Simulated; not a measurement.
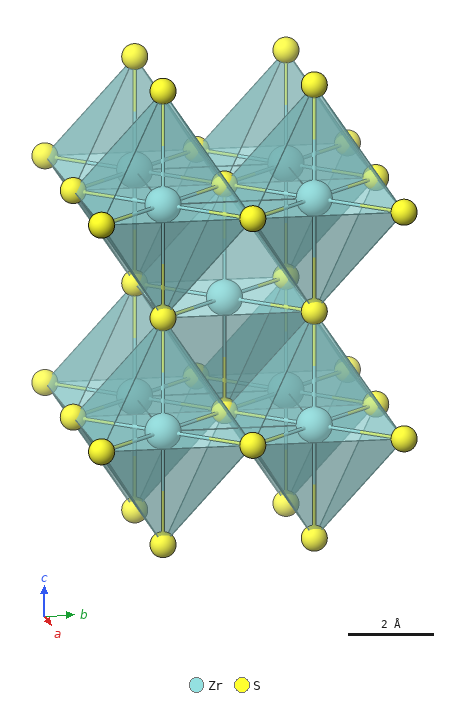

*The input geometry (polyhedral view of the cell 2 times as large as that of the calculation, set on its symmetry axes, seen slightly off an axis; polyhedra are completed across the faces of the cell).*

# Single-point calculation of ZrS

The run: single-point calculation of ZrS (2 atoms in the cell). Method and program: DFT, LDA, plane waves, PAW, PAW set soft_1, no spin polarisation.

The structure derives from an entry of the Crystallography Open Database.

**The input**
```yaml
crystal:
  lattice:
    - [0.0, 2.567144725, 2.567144725]
    - [2.7468448558, 0.0, 2.567144725]
    - [2.7468448558, 2.567144725, 0.0]
  atoms:
    - { symbol: Zr, position: [0.0, 0.0, 0.0] }
    - { symbol: S, position: [0.5, 0.5, 0.5] }
basis:
  ecutwfc: 420
kpoints:
  mp_grid: { grid: [8, 8, 8] }
hamiltonian:
  xc: lda
  pseudopotentials: { kind: paw, paw: { folder: soft_1 } }
scf:
  occupations: { method: gaussian, width: 0.15 }
  eigensolver: { kind: davidson }
output:
  forces: true
  eigenvalues: true
  stress: true
```

Machine: 1 thread of Arm Neoverse N1, 98 GiB of memory available, shared host.

Run as:
```bash
dft run input.yaml --threads 1 --pin off --max-ram 2048MiB --backend cpu --events-out ev --progress --plain --runs-dir out
```

**Output**
```
Warning: [file] the record states the generating functional pbe (its physics header spells it `PBE`), which answers neither for hamiltonian.xc's functional nor for the lda family's — results may be inconsistent (PPs are generated against a specific XC)
Warning: [file] the record states the generating functional pbe (its physics header spells it `PBE`), which answers neither for hamiltonian.xc's functional nor for the lda family's — results may be inconsistent (PPs are generated against a specific XC)
Engine: dft, aarch64-unknown-linux-gnu
Pseudopotentials: kind: paw
Pseudopotential: Zr, paw, valence charge 12, recommended cutoff 420 eV (normal), [file]
Pseudopotential: S, paw, valence charge 6, recommended cutoff 420 eV (normal), [file]
Functional definition: SPW92
  exchange = slater_x
  correlation = pw_c
Crystal: 2 atoms, lattice volume = 36.205 Å³
Basis set: ecut = 420 eV, 717 PW (Γ)
Bands: 13, of which v1, the nominal top of the filled ones, is band 9 counted from 1 (8 counted from 0)
Symmetry: 16 space group operations
Space group: I4/mmm (ITA 139), of the structure as read, at distance tolerance 3.3e-5 Å
k-points: 59 of 512
Non-local potential: Zr, projectors of the file, l = 0: 3, l = 1: 2, l = 2: 2, l = 3: 1
Non-local potential: S, projectors of the file, l = 0: 2, l = 1: 2, l = 2: 1
PAW form: soft (Blöchl's): semilocal exchange-correlation on the pseudo side does not see the compensation charge
PAW frozen core: Zr, regenerated for the run's functional, and the local potential with it (the file was generated under x = pbe(κ = 0.804, μ = 0.2195149727645171), c = pbe(β = 0.06672455060314922))
PAW frozen core: S, regenerated for the run's functional, and the local potential with it (the file was generated under x = pbe(κ = 0.804, μ = 0.2195149727645171), c = pbe(β = 0.06672455060314922))
PAW one-centre angular grid: Zr, 590 points (default); XC on 64 Gauss nodes
PAW one-centre angular grid: S, 110 points (default); XC on 64 Gauss nodes
Initial density: superposition of atomic densities (chi_scale 0.1, normalization cell, long waves kept (reshape's long-wave potential 0.00 eV rms))
Initial wavefunctions: pseudopotential atomic-orbital guess
Functional: x = slater, c = lda
SCF iter   1: F=—  HF=-4950.174787 eV  |F-HF|=—  |Δ(HF+E_count)|=         —  Δρ=2.87e-2  dr2=3.83e-1  ethr=1.00e-1  ⟨swp⟩=5.7  Hψ=5264  notcnv=0
automatic band count: the SCF goes on with 17 bands, as 13 were too few: the levels above may hold too much charge
preconditioner: auto → Kerker (q_TF=auto, 2.428 Å⁻¹)  [metal: Δε(μ)=0.022 eV  Ē_g=11.195 eV  σ=0.150 eV  W_gap=0.08  n_scr=10 (ndim 8)  ℏωp=19.5 eV  f_vac=0.000  D(μ)=1.33/eV (n_scr^D=14)]
SCF iter   2: F=—  HF=-4950.097880 eV  |F-HF|=—  |Δ(HF+E_count)|=   7.69e-2  Δρ=1.27e-2  dr2=6.66e-2  ethr=2.13e-3  ⟨swp⟩=3.4  Hψ=2300  notcnv=0  defer=11
iter 3 solved again at ethr=1.43e-5 eV; its pass at ethr=3.70e-4 eV (dr2=2.58e-3 eV) is discarded
SCF iter   3: F=—  HF=-4950.077021 eV  |F-HF|=—  |Δ(HF+E_count)|=   2.09e-2  Δρ=2.62e-3  dr2=2.66e-3  ethr=1.43e-5  ⟨swp⟩=2.9  Hψ=3760  notcnv=0  defer=3
SCF iter   4: F=—  HF=-4950.076162 eV  |F-HF|=—  |Δ(HF+E_count)|=   8.59e-4  Δρ=5.28e-4  dr2=1.10e-4  ethr=1.43e-5  ⟨swp⟩=2.1  Hψ=1578  notcnv=0  defer=3
SCF iter   5: F=—  HF=-4950.076138 eV  |F-HF|=—  |Δ(HF+E_count)|=   2.39e-5  Δρ=1.50e-4  dr2=6.25e-6  ethr=6.11e-7  ⟨swp⟩=3.0  Hψ=1721  notcnv=0  defer=1
SCF iter   6: F=—  HF=-4950.076138 eV  |F-HF|=—  |Δ(HF+E_count)|=   6.14e-8  Δρ=2.29e-5  dr2=1.08e-7  ethr=3.47e-8  ⟨swp⟩=2.6  Hψ=1613  notcnv=0
SCF iter   7: F=-4950.076138 eV  HF=-4950.076138 eV  |F-HF|=2.79e-9  |Δ(HF+E_count)|=   1.99e-8  Δρ=5.06e-6  dr2=6.80e-9  ethr=6.02e-10  ⟨swp⟩=3.4  Hψ=1877  notcnv=0
SCF 1 converged in 7 iterations: F = -4950.076138 eV  dr2 = 6.80e-9
  Residual-converged pass: ⟨swp⟩=3.0  Hψ=1876  notcnv=0  max |occ|·‖R‖ = 6.5e-6 eV (tolerance 6.7e-6 eV)  dr2=6.85e-9  dr2_onsite=3.42e-10  max |Δocc| = 5.6e-8
  greatest PAW one-centre occupation: 0.993 electrons in one spin orbital (limit 2), on the Zr atom at site 0 (counted from 0), in its partial waves of l = 0
SCF converged after 7 iterations
Free energy (F): -4950.076138 eV
Harris-Foulkes:  -4950.076138 eV  (|F-HF|=2.79e-9)
Internal energy: -4950.060951 eV  (E = F + TS)
E sigma→0 (E₀):  -4950.068544 eV
Entropy (-TS):   -0.015187 eV (-7.594 meV/atom)
Fermi energy:    14.273943 eV
--- Per-component energies (eV) ---
  E_band       = -76.753989
  E_kinetic    = 427.218871
  E_local      = -692.135618  (includes V_loc(G=0)·N_el)
  E_nonlocal   = 113.909924
  E_hartree    = 225.251612
  E_xc         = -244.068263
  E_vxc        = -268.463202  (∫ρ·V_xc dr)
  E_paw        = -3435.909515  (= ΣΔE_a)
  E_vpaw       = -107.788239  (= ΣTr[D̂ρ^β])
  E_aug_tail   = -0.000024  (compensation charges beyond the density's cutoff)
  E_ewald      = -1344.851535
  E_core_change = 0.523598  (= ΣΔE_core)
  E_smearing   = -0.015187  (= −TS)
  E_closure    = -0.000000  (closes the sum)
  Σ components = -4950.076138   (vs F -4950.076138, Δ=0.00e0)
--- Forces (eV/Å), atoms counted from 1 ---
  atom   1  Zr     0.00000000    -0.00000000    -0.00000000
  atom   2  S      0.00000000     0.00000000    -0.00000000
  max |Σ_I F_I| component: 9.86e-31 eV/Å
--- Stress (GPa, compression-positive) ---
      -15.562640       0.000000       0.000000
        0.000000      -3.573718      -0.000000
        0.000000       0.000000      -3.573718
  P = ⅓ Tr σ = -7.5700 GPa (-75.700 kbar)
--- Band table (eV; the first three rows and the last of 59) ---
  k-point 0: bands = ["-35.5259", "-13.5680", "-13.5680", "-13.5187", "-1.4841", "10.7228", "10.8591", "10.8591", "12.4691", "13.1744", "13.1744", "13.2852", "13.7073", "16.3129", "21.5427", "26.2478", "26.2478"]
  k-point 1: bands = ["-35.5220", "-13.6167", "-13.5698", "-13.5314", "-1.2855", "9.7702", "10.1078", "10.1685", "12.9339", "13.4113", "13.4502", "14.2258", "14.7215", "17.1619", "22.1256", "25.1063", "25.6077"]
  k-point 2: bands = ["-35.5126", "-13.7418", "-13.5742", "-13.5512", "-0.7695", "8.1292", "9.1846", "9.1887", "13.7634", "13.9678", "14.1601", "16.0203", "16.7004", "18.6014", "22.1578", "23.6667", "23.8602"]
  k-point 58: bands = ["-35.4876", "-13.7859", "-13.7859", "-13.6193", "-0.4321", "8.5133", "8.5732", "8.5732", "13.8610", "13.8610", "16.1816", "16.8533", "16.9252", "20.7596", "21.9681", "22.8252", "22.8252"]
```

**Key numbers**

```tsv
quantity	value
outcome	converged
space group (tolerance 0.01 Å)	I4/mmm (139)
electrons treated	18
free energy	−4950.0761 eV
Fermi energy	14.274 eV
gap on the k-point mesh	none (metallic)
pressure	−7.57 GPa
largest force (length of the vector)	under 0.001 eV/Å
wall time	4.8 s
peak memory	0.27 GiB
```

Settings chosen away from the usual ones: scf.eigensolver.kind set to davidson; kpoints.mp_grid.grid set to [8, 8, 8] (from [16, 16, 16]). These settings are looser than, or depart from, a standard set-up, so the numbers are not reference values for this system. Warnings of the run: the PAW datasets were made with another functional.
